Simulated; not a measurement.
# NiO2: magnetic states

This session on NiO2 sets out to find which magnetic order is lowest, then follow the energy without spin against volume.

Method: DFT r2SCAN, scalar-relativistic, plane waves, PAW.

1 further run of the same task is left out (set aside as unsound or not needed). Runs told in other sessions of the task aren't counted.

## 1. Starting point

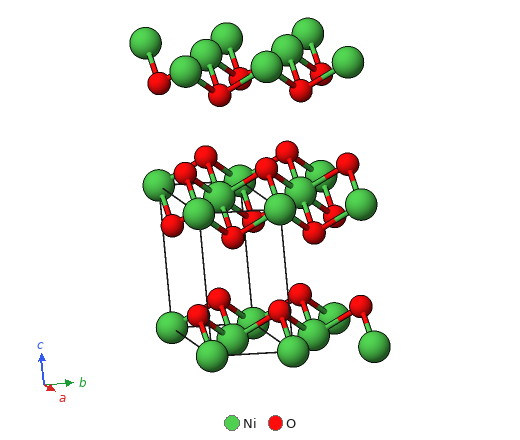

Start, viewed slightly off an axis; nickel green, oxygen red. 1×2×2 cells are drawn. Atoms on the faces are drawn again on the opposite ones. The cell drawn here is the conventional one.

Cell or atoms stand a little off a more symmetric structure (R-3m at a tolerance of 0.3 Å), so results at this geometry aren't those of that ideal crystal.

Coordinates:

```
Ni O
1.0
     2.43770   -1.40705    0.00000
     2.43770    1.40705    0.00000
    -1.60732    0.00000    4.52531
Ni O
1 2
Direct
  0.00000 0.00000 0.00000
  0.73800 0.73800 0.23100
  0.26200 0.26200 0.76900
```

The structure comes from the Crystallography Open Database; it is used as listed.

## 2. The base run, which the others are set against

input.yaml reads:

```yaml
crystal:
  lattice:
    - [2.4377, -1.40705, 0.0]
    - [2.4377, 1.40705, 0.0]
    - [-1.60732, 0.0, 4.52531]
  atoms:
    - { symbol: Ni, position: [0.0, 0.0, 0.0] }
    - { symbol: O, position: [0.738, 0.738, 0.231] }
    - { symbol: O, position: [0.262, 0.262, 0.769] }
basis:
  ecutwfc: 500
kpoints:
  mp_grid: { grid: [12, 12, 6] }
hamiltonian:
  xc: r2scan
scf:
  occupations: { method: gaussian, width: 0.02 }
output:
  forces: true
  stress: true
  eigenvalues: true
  populations: true
```

Its results, from an earlier run: -2326.5355 eV/atom at zero smearing, pressure -18.41 GPa, largest force 2.226 eV/Å, gap on the mesh 1.15 eV, in 9 SCF cycles and 24 s.

## 3. Magnetic start: large parallel starting moments

Edit input.yaml of step 2 so:

```diff
@@ -6,3 +6,3 @@
   atoms:
-    - { symbol: Ni, position: [0.0, 0.0, 0.0] }
+    - { symbol: Ni, position: [0.0, 0.0, 0.0], spin: 3.5 }
     - { symbol: O, position: [0.738, 0.738, 0.231] }
@@ -22 +22,3 @@
   populations: true
+magnetization:
+  spin_polarized: true
```

Launch:

```
> dft run input.yaml --threads 1 --pin off --max-ram 2560MiB --backend cpu --events-out ev --progress --plain --runs-dir out
```

What it wrote, cut to the lines that bear on the results:

```text
Warning: where an SCF of this run starts from atoms to list the orders of its open shells, Ni (site 0, from 0) starts with 2.00 μB on its 3d shell, in the place of the 3.50 μB that the deck gives it: its open shells can hold no more by Hund's first rule. To start from spheres of the given [...]
Warning: RAYON_NUM_THREADS=1 ignored (pool sized by the plan → 1); use --threads N
[...]
Pseudopotentials: kind: paw
Pseudopotential: Ni, paw, valence charge 18, recommended cutoff 500 eV (meta_gga), Ni.paw
Pseudopotential: O, paw, valence charge 6, recommended cutoff 500 eV (meta_gga), O.paw
Functional definition: r2SCAN
[...]
Crystal: 3 atoms, lattice volume = 31.043 Å³
Basis set: ecut = 500 eV, 791 PW (Γ), exchange–correlation on 96×96×144 points (64 copies of the dense FFT grid, shifted against one another)
Bands: 21, of which v1, the nominal top of the filled ones, is band 15 counted from 1 (14 counted from 0)
Symmetry: 4 space group operations
[...]
WARN: the starting moments were not kept: the SCF closed with an absolute magnetisation of 8.8e-6 μB, where they sum to 3.5 μB in size (1 site). That is at most 0.1 of that sum. Measured as dr2_m measures the in/out step, that magnetisation stands 6.8e-11 eV from none, at or under the [...]
Absolute magnetization: 0.0000 μB (∫|ρ↑−ρ↓|, with the PAW one-centre terms)
Spin contamination: 0.0000 ħ² per cell (⟨S²⟩ above its minimum at these occupations)
Per-site moments (μB) at R_I (Å): [(2.3815781464071526e-6, 0.7929389437915166), (-5.94293709098749e-7, 0.7929389437915167), (-5.942937090451532e-7, 0.7929389437915166)]
Free energy (F): -6979.606566 eV
[...]
E sigma→0 (E₀):  -6979.606566 eV
Fermi energy:    7.308170 eV
[...]
--- Forces (eV/Å), atoms counted from 1 ---
  atom   1  Ni     0.00000000     0.00000000     0.00000000
  atom   2  O      0.24037317     0.00000000    -2.21315494
  atom   3  O     -0.24037317    -0.00000000     2.21315494
[...]
--- Stress (GPa, compression-positive) ---
      -17.234947      -0.000000       2.494071
       -0.000000     -15.887813       0.000000
        2.494071       0.000000     -22.120487
  P = ⅓ Tr σ = -18.4144 GPa (-184.144 kbar)
--- Band table (eV; the first three rows and the last of 484) ---
[... band rows left out ...]
[...]
--- Löwdin populations: 3 sites ---
  site symbol       q [e]    m [muB]
     0     Ni     16.6885     0.0000
     1      O      6.5954    -0.0000
     2      O      6.5954    -0.0000
  spilling = 0.004025 (of n_electrons = 30.000000)
```

Wall time 90 s (1 thread of Intel Xeon at 2.70GHz, shared host); peak memory 0.69 GiB.

This run gives -2326.5355 eV/atom at zero smearing, pressure -18.41 GPa, largest force 2.226 eV/Å and a gap of 1.15 eV on the mesh. The moments have vanished. The log warns that the starting moments were lost; that the state wasn't tested for a lower one.

## 4. Start: antiferromagnetic, doubled cell, propagation vector (0, 0, 1/2)

input.yaml reads:

```yaml
crystal:
  lattice:
    - [2.4377, -1.40705, 0.0]
    - [2.4377, 1.40705, 0.0]
    - [-3.21464, 0.0, 9.05062]
  atoms:
    - { symbol: Ni, position: [0.0, 0.0, 0.0], spin: 2.0 }
    - { symbol: O, position: [0.738, 0.738, 0.1155] }
    - { symbol: O, position: [0.262, 0.262, 0.3845] }
    - { symbol: Ni, position: [0.0, 0.0, 0.5], spin: -2.0 }
    - { symbol: O, position: [0.738, 0.738, 0.6155] }
    - { symbol: O, position: [0.262, 0.262, 0.8845] }
basis:
  ecutwfc: 500
kpoints:
  mp_grid: { grid: [12, 12, 3] }
hamiltonian:
  xc: r2scan
scf:
  occupations: { method: gaussian, width: 0.02 }
output:
  forces: true
  stress: true
  eigenvalues: true
  populations: true
magnetization:
  spin_polarized: true
```

Launch:

```
> dft run input.yaml --threads 1 --pin off --max-ram 2560MiB --backend cpu --events-out ev --progress --plain --runs-dir out
```

What it wrote:

```text
Warning: RAYON_NUM_THREADS=1 ignored (pool sized by the plan → 1); use --threads N
Engine: dft, x86_64-unknown-linux-gnu
[... 4 set-up lines as earlier in the session ...]
  parameter k0 = 0.174
  parameter k1 = 0.065
  parameter a1 = 4.9479
  exchange = r2scan_x(k0 = k0, k1 = k1, a1 = a1)
  correlation = r2scan_c
Crystal: 6 atoms, lattice volume = 62.087 Å³
Basis set: ecut = 500 eV, 1567 PW (Γ), exchange–correlation on 96×96×288 points (64 copies of the dense FFT grid, shifted against one another)
Bands: 39, of which v1, the nominal top of the filled ones, is band 30 counted from 1 (29 counted from 0)
[... 1 set-up line as earlier in the session ...]
Space group: C2/m (ITA 12), of the structure as read, at distance tolerance 4.0e-5 Å
Magnetic group: BNS 12.63 (UNI 70), of the structure as read, at distance tolerance 4.0e-5 Å
k-points: 121 of 432
Non-local potential: Ni, projectors of the file, l = 0: 3, l = 1: 2, l = 2: 3, l = 3: 1
Non-local potential: O, projectors of the file, l = 0: 2, l = 1: 2, l = 2: 1
PAW form: soft (Blöchl's): semilocal exchange-correlation on the pseudo side does not see the compensation charge
PAW frozen core: Ni, regenerated for the run's functional (the file was generated under x = pbe(κ = 0.804, μ = 0.2195149727645171), c = pbe(β = 0.06672455060314922))
PAW frozen core: O, regenerated for the run's functional (the file was generated under x = pbe(κ = 0.804, μ = 0.2195149727645171), c = pbe(β = 0.06672455060314922))
PAW one-centre angular grid: Ni, 590 points (default); XC on 160 Gauss nodes
PAW one-centre angular grid: O, 302 points (default); XC on 160 Gauss nodes
Initial density: superposition of atomic densities (chi_scale 0.1, normalization cell, long waves kept (reshape's long-wave potential 0.20 eV rms))
Starting moments: Σ|m| = 4 μB on 2 of 6 sites
Starting magnetic order: antiferromagnet; a translation exchanges its spin sublattices: spin-degenerate at every k-point
Initial wavefunctions: pseudopotential atomic-orbital guess
Functional: x = r2scan, c = r2scan; τ floored in thin density (d = 2e-4 eV/Å³)
SCF iter   1: F=—  HF=-13954.329210 eV  |F-HF|=—  |Δ(HF+E_count)|=         —  Δρ=1.38e-1 (↑1.38e-1 ↓1.38e-1)  dr2=2.40e1  dr2_τ=9.35e-2  dr2_m=4.22e0  M=0.000 μB ∫|m|=2.450 μB  β_m=0.30  ethr=3.10e-3  ⟨swp⟩=6.2  Hψ=18673  notcnv=0
Mixer restart at iter 1: flushing history
preconditioner: auto → Kerker (q_TF=auto, 2.713 Å⁻¹)  [metal: Δε(μ)=0.004 eV  Ē_g=13.863 eV  σ=0.020 eV  W_gap=0.10  n_scr=18 (ndim 8)  ℏωp=31.3 eV  f_vac=0.064  D(μ)=4.27/eV (n_scr^D=52)]
spin=Collinear: Kerker preconditioning applied to the charge; magnetization (m = ρ↑ − ρ↓) channel mixes plain (no charge-response kernel on spin).
SCF iter   2: F=—  HF=-13956.444687 eV  |F-HF|=—  |Δ(HF+E_count)|=    2.12e0  Δρ=7.74e-2 (↑7.74e-2 ↓7.74e-2)  dr2=2.85e0  dr2_τ=5.28e-2  dr2_m=2.58e0  M=0.000 μB ∫|m|=2.496 μB  β_m=0.30  ethr=3.10e-3  ⟨swp⟩=3.9  Hψ=10683  notcnv=0  defer=487  κ⁻¹=1.0e0(r=1)
SCF iter   3: F=—  HF=-13957.751645 eV  |F-HF|=—  |Δ(HF+E_count)|=    1.31e0  Δρ=6.60e-2 (↑6.60e-2 ↓6.60e-2)  dr2=1.51e0  dr2_τ=2.20e-2  dr2_m=2.05e0  M=0.000 μB ∫|m|=2.282 μB  β_m=0.30  ethr=3.10e-3  ⟨swp⟩=2.0  Hψ=6280  notcnv=0  defer=486  κ⁻¹=1.1e-2(r=2)
SCF iter   4: F=—  HF=-13958.908073 eV  |F-HF|=—  |Δ(HF+E_count)|=    1.16e0  Δρ=2.35e-2 (↑2.35e-2 ↓2.35e-2)  dr2=5.49e-1  dr2_τ=1.41e-2  dr2_m=1.31e-1  M=0.000 μB ∫|m|=1.564 μB  β_m=0.30  ethr=2.52e-3  ⟨swp⟩=3.0  Hψ=7645  notcnv=0  defer=490  κ⁻¹=6.7e-3(r=3)
SCF iter   5: F=—  HF=-13959.006199 eV  |F-HF|=—  |Δ(HF+E_count)|=   9.81e-2  Δρ=1.63e-2 (↑1.63e-2 ↓1.63e-2)  dr2=2.36e-1  dr2_τ=2.60e-3  dr2_m=8.02e-2  M=0.000 μB ∫|m|=1.326 μB  β_m=0.30  ethr=9.15e-4  ⟨swp⟩=3.1  Hψ=7854  notcnv=0  defer=605  κ⁻¹=1.8e-3(r=4)
SCF iter   6: F=—  HF=-13959.139681 eV  |F-HF|=—  |Δ(HF+E_count)|=         —  Δρ=1.22e-2 (↑1.22e-2 ↓1.22e-2)  dr2=9.71e-2  dr2_τ=2.00e-3  dr2_m=5.76e-2  M=0.000 μB ∫|m|=0.914 μB  β_m=0.30  ethr=3.93e-4  ⟨swp⟩=3.3  Hψ=7452  notcnv=0  defer=605  κ⁻¹=1.8e-3(r=4)
SCF iter   7: F=—  HF=-13959.162763 eV  |F-HF|=—  |Δ(HF+E_count)|=   2.31e-2  Δρ=9.08e-3 (↑9.08e-3 ↓9.08e-3)  dr2=2.38e-2  dr2_τ=1.05e-3  dr2_m=3.81e-2  M=0.000 μB ∫|m|=0.714 μB  β_m=0.30  ethr=1.62e-4  ⟨swp⟩=3.1  Hψ=7649  notcnv=0  defer=605  κ⁻¹=3.2e-4(r=5)
SCF iter   8: F=—  HF=-13959.181082 eV  |F-HF|=—  |Δ(HF+E_count)|=   1.83e-2  Δρ=6.68e-3 (↑6.68e-3 ↓6.68e-3)  dr2=3.19e-2  dr2_τ=4.73e-4  dr2_m=1.05e-2  M=0.000 μB ∫|m|=0.334 μB  β_m=0.30  ethr=3.97e-5  ⟨swp⟩=3.4  Hψ=9597  notcnv=0  defer=605  κ⁻¹=7.6e-5(r=6)
SCF iter   9: F=—  HF=-13959.212358 eV  |F-HF|=—  |Δ(HF+E_count)|=   3.13e-2  Δρ=3.78e-3 (↑3.78e-3 ↓3.78e-3)  dr2=1.31e-2  dr2_τ=1.21e-4  dr2_m=3.13e-3  M=0.000 μB ∫|m|=0.174 μB  β_m=0.30  ethr=3.97e-5  ⟨swp⟩=3.0  Hψ=8150  notcnv=0  defer=605  κ⁻¹=4.5e-6(r=7)
SCF iter  10: F=—  HF=-13959.212322 eV  |F-HF|=—  |Δ(HF+E_count)|=   3.56e-5  Δρ=1.39e-3 (↑1.39e-3 ↓1.39e-3)  dr2=9.17e-4  dr2_τ=3.38e-5  dr2_m=6.81e-4  M=0.000 μB ∫|m|=0.097 μB  β_m=0.30  ethr=2.18e-5  ⟨swp⟩=2.5  Hψ=7641  notcnv=0  defer=605  κ⁻¹=2.9e-6(r=8)
SCF iter  11: F=—  HF=-13959.211559 eV  |F-HF|=—  |Δ(HF+E_count)|=   7.64e-4  Δρ=1.23e-3 (↑1.23e-3 ↓1.23e-3)  dr2=1.69e-3  dr2_τ=7.82e-6  dr2_m=1.24e-4  M=0.000 μB ∫|m|=0.028 μB  β_m=0.30  ethr=1.53e-6  ⟨swp⟩=2.2  Hψ=9217  notcnv=0  defer=605  κ⁻¹=6.9e-6(r=8)
SCF iter  12: F=—  HF=-13959.211538 eV  |F-HF|=—  |Δ(HF+E_count)|=   2.05e-5  Δρ=1.18e-3 (↑1.18e-3 ↓1.18e-3)  dr2=1.47e-3  dr2_τ=7.52e-6  dr2_m=1.37e-4  M=0.000 μB ∫|m|=0.032 μB  β_m=0.30  ethr=1.53e-6  ⟨swp⟩=1.0  Hψ=4743  notcnv=0  defer=605  κ⁻¹=3.6e-8(r=8)
SCF iter  13: F=—  HF=-13959.213039 eV  |F-HF|=—  |Δ(HF+E_count)|=   1.50e-3  Δρ=5.45e-4 (↑5.45e-4 ↓5.45e-4)  dr2=2.29e-4  dr2_τ=2.72e-6  dr2_m=9.38e-5  M=0.000 μB ∫|m|=0.023 μB  β_m=0.30  ethr=1.53e-6  ⟨swp⟩=2.0  Hψ=7321  notcnv=0  defer=605  κ⁻¹=2.1e-7(r=8)
SCF iter  14: F=—  HF=-13959.213114 eV  |F-HF|=—  |Δ(HF+E_count)|=   7.52e-5  Δρ=4.59e-4 (↑4.59e-4 ↓4.59e-4)  dr2=3.10e-4  dr2_τ=1.07e-6  dr2_m=2.35e-5  M=0.000 μB ∫|m|=0.015 μB  β_m=0.30  ethr=3.81e-7  ⟨swp⟩=1.4  Hψ=5649  notcnv=0  defer=605  κ⁻¹=7.7e-7(r=8)
SCF iter  15: F=—  HF=-13959.213073 eV  |F-HF|=—  |Δ(HF+E_count)|=   4.18e-5  Δρ=2.05e-4 (↑2.05e-4 ↓2.05e-4)  dr2=4.07e-5  dr2_τ=3.64e-7  dr2_m=1.01e-5  M=0.000 μB ∫|m|=0.010 μB  β_m=0.30  ethr=3.81e-7  ⟨swp⟩=2.1  Hψ=6899  notcnv=0  defer=605  κ⁻¹=5.5e-7(r=8)
SCF iter  16: F=—  HF=-13959.213099 eV  |F-HF|=—  |Δ(HF+E_count)|=   2.63e-5  Δρ=1.56e-4 (↑1.56e-4 ↓1.56e-4)  dr2=3.41e-5  dr2_τ=1.32e-7  dr2_m=1.25e-6  M=0.000 μB ∫|m|=0.001 μB  β_m=0.30  ethr=6.79e-8  ⟨swp⟩=2.7  Hψ=7875  notcnv=0  defer=605  κ⁻¹=5.0e-6(r=8)
SCF iter  17: F=—  HF=-13959.213121 eV  |F-HF|=—  |Δ(HF+E_count)|=   2.23e-5  Δρ=1.18e-4 (↑1.18e-4 ↓1.18e-4)  dr2=2.08e-5  dr2_τ=7.03e-8  dr2_m=6.56e-7  M=0.000 μB ∫|m|=0.001 μB  β_m=0.30  ethr=5.69e-8  ⟨swp⟩=1.0  Hψ=4719  notcnv=0  defer=605  κ⁻¹=1.4e-5(r=8)
SCF iter  18: F=—  HF=-13959.213130 eV  |F-HF|=—  |Δ(HF+E_count)|=   9.22e-6  Δρ=5.06e-5 (↑5.06e-5 ↓5.06e-5)  dr2=4.33e-6  dr2_τ=3.27e-8  dr2_m=1.15e-7  M=0.000 μB ∫|m|=0.001 μB  β_m=0.30  ethr=3.46e-8  ⟨swp⟩=2.0  Hψ=6774  notcnv=0  defer=605  κ⁻¹=3.3e-6(r=8)
SCF iter  19: F=—  HF=-13959.213131 eV  |F-HF|=—  |Δ(HF+E_count)|=   6.20e-7  Δρ=2.05e-5 (↑2.05e-5 ↓2.05e-5)  dr2=1.23e-7  dr2_τ=5.94e-9  dr2_m=1.85e-7  M=0.000 μB ∫|m|=0.001 μB  β_m=0.30  ethr=7.21e-9  ⟨swp⟩=2.1  Hψ=6683  notcnv=0  defer=605  κ⁻¹=2.9e-5(r=8)
SCF iter  20: F=—  HF=-13959.213131 eV  |F-HF|=—  |Δ(HF+E_count)|=   2.96e-7  Δρ=1.01e-5 (↑1.01e-5 ↓1.01e-5)  dr2=1.93e-7  dr2_τ=1.25e-9  dr2_m=8.72e-10  M=0.000 μB ∫|m|=0.000 μB  β_m=0.30  ethr=2.04e-10  ⟨swp⟩=2.0  Hψ=8349  notcnv=0  defer=605  κ⁻¹=9.9e-7(r=8)
SCF iter  21: F=—  HF=-13959.213131 eV  |F-HF|=—  |Δ(HF+E_count)|=   6.51e-8  Δρ=6.70e-6 (↑6.70e-6 ↓6.70e-6)  dr2=6.75e-8  dr2_τ=3.12e-10  dr2_m=1.50e-10  M=0.000 μB ∫|m|=0.000 μB  β_m=0.30  ethr=2.04e-10  ⟨swp⟩=2.0  Hψ=6855  notcnv=0  defer=605  κ⁻¹=1.6e-6(r=8)
SCF iter  22: F=—  HF=-13959.213131 eV  |F-HF|=—  |Δ(HF+E_count)|=   3.88e-8  Δρ=2.53e-6 (↑2.53e-6 ↓2.53e-6)  dr2=1.09e-8  dr2_τ=1.24e-10  dr2_m=1.38e-10  M=0.000 μB ∫|m|=0.000 μB  β_m=0.30  ethr=1.13e-10  ⟨swp⟩=2.0  Hψ=5937  notcnv=0  defer=605  κ⁻¹=4.8e-7(r=8)
SCF iter  23: F=-13959.213131 eV  HF=-13959.213131 eV  |F-HF|=5.33e-8  |Δ(HF+E_count)|=   4.61e-9  Δρ=5.56e-6 (↑5.56e-6 ↓5.56e-6)  dr2=6.34e-8  dr2_τ=3.44e-10  dr2_m=5.09e-11  M=0.000 μB ∫|m|=0.000 μB  ethr=1.81e-11  ⟨swp⟩=9.7  Hψ=21354  notcnv=0
SCF 1 converged in 23 iterations: F = -13959.213131 eV  dr2 = 6.34e-8
WARN: the starting moments were not kept: the SCF closed with an absolute magnetisation of 1.6e-5 μB, where they sum to 4 μB in size (2 sites). That is at most 0.1 of that sum. Measured as dr2_m measures the in/out step, that magnetisation stands 1.1e-10 eV from none, at or under the dr2_threshold of 1.0e-7 eV: it is no larger than a step whose dr2_m would equal this threshold. The system may hold no moment; this SCF shows only that its start led to no more than that. To try another start: raise the starting moments (crystal.atoms[].spin, magnetization.per_species, magnetization.initial_magnetization, or on a non-collinear deck that types none of these the spinor_matrix: blocks that start its atoms; where the total moment is fixed, keep their sum and leave initial_magnetization as it is; typed ones take the place of any that the run laid by itself, positive ones on a crystal's lanthanoids without a Hubbard term where scf.initial_density.shell_occupations: [] is typed) or, if the notice of its spin-set hold's release reads "site moments contracting" or "site moments show no strong build", lengthen the hold (scf.mixing.spin_hold: { on: { confirm: 4 } }). Each may lead to a state that holds a moment. A second SCF, from the converged charge density, with the starting moments and any scf.initial_density.shell_occupations laid on it anew, would have followed, and was not run: the deck does not ask for one (magnetization.retry_lost_moments is false, the default). To let it run, set magnetization.retry_lost_moments: true and run the deck again, where that key's refused combinations let it; where memory then withholds it, that run's warning says so.
SCF converged after 23 iterations
Magnetization: 0.0000 μB (30.0000 up, 30.0000 down)
Absolute magnetization: 0.0000 μB (∫|ρ↑−ρ↓|, with the PAW one-centre terms)
Spin contamination: 0.0000 ħ² per cell (⟨S²⟩ above its minimum at these occupations)
Per-site moments (μB) at R_I (Å): [(-3.877569135224556e-6, 0.7929389437915167), (1.726424382470956e-6, 0.7929389437915167), (-1.7264243820729262e-6, 0.7929389437915166), (3.877569135224556e-6, 0.7929389437915166), (-1.7264243824709556e-6, 0.7929389437915166), (1.726424382072927e-6, 0.7929389437915167)]
Free energy (F): -13959.213131 eV
Harris-Foulkes:  -13959.213131 eV  (|F-HF|=5.33e-8)
Internal energy: -13959.213131 eV  (E = F + TS)
E sigma→0 (E₀):  -13959.213131 eV
Fermi energy:    7.308186 eV
--- Per-component energies (eV) ---
  E_band       = -1068.269077
  E_kinetic    = 1239.490502
  E_local      = -11405.747133  (includes V_loc(G=0)·N_el)
  E_nonlocal   = 1450.048774
  E_hartree    = 4737.545841
  E_xc         = -445.572707
  E_vxc        = -648.121709  (∫ρ·V_xc dr)
  E_paw        = -3903.119546  (= ΣΔE_a)
  E_vpaw       = -1222.893759  (= ΣTr[D̂ρ^β])
  E_aug_tail   = 0.005037  (compensation charges beyond the density's cutoff)
  E_vtau       = 43.831734  (kinetic-family band-sum trace: ∫τ·v_τ [+ j·A + Jᵃ·Aᵃ] dr)
  E_ewald      = -5631.135996
  E_core_change = -0.727901  (= ΣΔE_core)
  E_smearing   = -0.000000  (= −TS)
  E_closure    = 0.000000  (closes the sum)
  Σ components = -13959.213131   (vs F -13959.213131, Δ=0.00e0)
--- Forces (eV/Å), atoms counted from 1 ---
  atom   1  Ni     0.00000000     0.00000000    -0.00000000
  atom   2  O      0.24037292    -0.00000000    -2.21320306
  atom   3  O     -0.24037292     0.00000000     2.21320306
  atom   4  Ni     0.00000000     0.00000000    -0.00000000
  atom   5  O      0.24037292    -0.00000000    -2.21320306
  atom   6  O     -0.24037292     0.00000000     2.21320306
  max |Σ_I F_I| component: 4.44e-16 eV/Å
--- Stress (GPa, compression-positive) ---
      -17.235484      -0.000000       2.494061
       -0.000000     -15.888382      -0.000000
        2.494061      -0.000000     -22.121176
  P = ⅓ Tr σ = -18.4150 GPa (-184.150 kbar)
--- Band table (eV; the first three rows and the last of 242) ---
  k-point 0 ↑: bands = ["-100.8769", "-100.8769", "-59.7914", "-59.7914", "-59.7684", "-59.7684", "-59.6585", "-59.6585", "-13.0218", "-12.7897", "-11.4249", "-11.0850", "1.0773", "2.0297", "2.1826", "2.2141", "2.2498", "2.2740", "4.6260", "4.6325", "4.6900", "4.6972", "4.8192", "5.9922", "6.0238", "6.1234", "6.1368", "6.2090", "6.3729", "6.5588", "8.9909", "9.0381", "9.1264", "9.1966", "14.9908", "16.8073", "17.9184", "18.7014", "23.4390"]
  k-point 1 ↑: bands = ["-100.8769", "-100.8769", "-59.7914", "-59.7914", "-59.7684", "-59.7684", "-59.6585", "-59.6585", "-12.9714", "-12.8568", "-11.3313", "-11.1629", "1.2726", "1.7354", "2.1904", "2.2062", "2.2556", "2.2674", "4.6275", "4.6308", "4.6916", "4.6952", "5.1835", "5.7688", "6.0519", "6.1083", "6.1449", "6.1878", "6.3960", "6.4754", "9.0029", "9.0266", "9.1443", "9.1795", "15.3449", "16.1809", "18.3065", "18.6252", "23.4259"]
  k-point 2 ↑: bands = ["-100.8767", "-100.8767", "-59.7938", "-59.7938", "-59.7696", "-59.7696", "-59.6581", "-59.6580", "-12.9372", "-12.7127", "-11.4044", "-11.0823", "1.1927", "2.0643", "2.1226", "2.1469", "2.2927", "2.3173", "4.4636", "4.4705", "4.5519", "4.5529", "5.0491", "5.6633", "5.7342", "6.1638", "6.2024", "6.2640", "6.5870", "6.6122", "8.8730", "8.9015", "9.0130", "9.0723", "15.3574", "17.0470", "18.2404", "19.0710", "23.3487"]
  k-point 120 ↓: bands = ["-100.8731", "-100.8731", "-59.8114", "-59.8114", "-59.8019", "-59.8019", "-59.6521", "-59.6521", "-11.3737", "-11.3509", "-11.2628", "-11.2464", "0.7034", "0.8666", "2.3582", "2.4912", "2.5641", "2.6061", "3.0695", "3.3146", "4.6954", "4.7903", "5.0158", "5.0158", "5.0324", "5.0496", "5.1259", "5.2141", "5.6775", "5.7385", "8.5083", "8.7264", "9.0256", "9.1061", "19.3271", "19.8286", "19.8481", "20.2846", "22.7262"]
--- Löwdin populations: 6 sites ---
  site symbol       q [e]    m [muB]
     0     Ni     16.6885    -0.0000
     1      O      6.5954     0.0000
     2      O      6.5954    -0.0000
     3     Ni     16.6885     0.0000
     4      O      6.5954    -0.0000
     5      O      6.5954     0.0000
  spilling = 0.004025 (of n_electrons = 60.000000)
```

It took 3.3 min on 1 thread of Intel Xeon at 2.70GHz, shared host; peak memory 1.1 GiB.

Result: -2326.5355 eV/atom at zero smearing, pressure -18.42 GPa, largest force 2.226 eV/Å and a gap of 1.15 eV on the mesh. The moments have vanished. The log warns that the starting moments were lost.

## 5. The magnetic starts in order of energy

All runs keep the base geometry. A propagation vector, in units of the reciprocal vectors, doubles the cell. Energies are extrapolated to zero smearing. The moments by site are integrated in spheres around the atoms, sized by the neighbour distance.

```csv
start,ends,energy above the lowest (meV/atom),site moments (μB),gap on the mesh (eV),pressure (GPa),CPU time
no spin,non-magnetic (imposed),0.00,none,1.15,-18.4,24 s
large parallel starting moments,non-magnetic,0.00,none over 0.05,1.15,-18.4,90 s
"antiferromagnetic, doubled cell, propagation vector (0, 0, 1/2)",non-magnetic,0.00,none over 0.05,1.15,-18.4,3.3 min
```

(Part 1 of 2 ends here.)
